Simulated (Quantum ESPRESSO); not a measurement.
# BaC₂ seen along its three axes

BaC₂ (space group I4/mmm, No. 139), with a = 4.400 Å and c = 7.248 Å. This is the relaxed structure, by PBE in Quantum ESPRESSO.

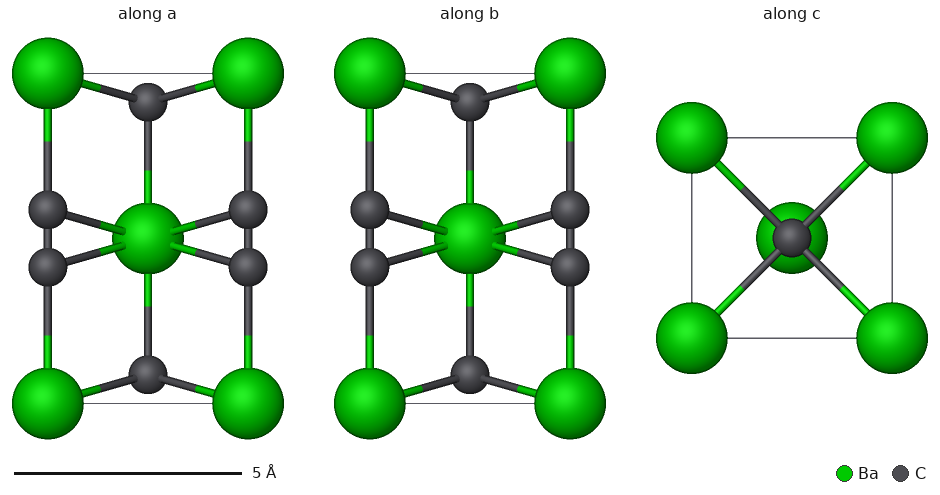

Down c the outline of the cell is a square, 4.40 Å on a side. The other two views show the cell's height c = 7.25 Å.

Atoms that lie behind one another merge in such a view: the 19 balls drawn show at 11 places down a, 11 places down b and 5 places down c.

The structure is taken as given: this run doesn't tell whether it is the form that the compound takes at room conditions.

The run (Quantum ESPRESSO's pw.x, cell relaxation, PBE, spin-orbit, BaC2, 3 atoms, k-mesh 6×6×6, cutoff 1115.7 eV) took 4.8 min on 4 MPI ranks of Intel Xeon Platinum 8375C at 2.90GHz (Ice Lake), shared host.

[This study's Quantum ESPRESSO runs used version 7.5.]
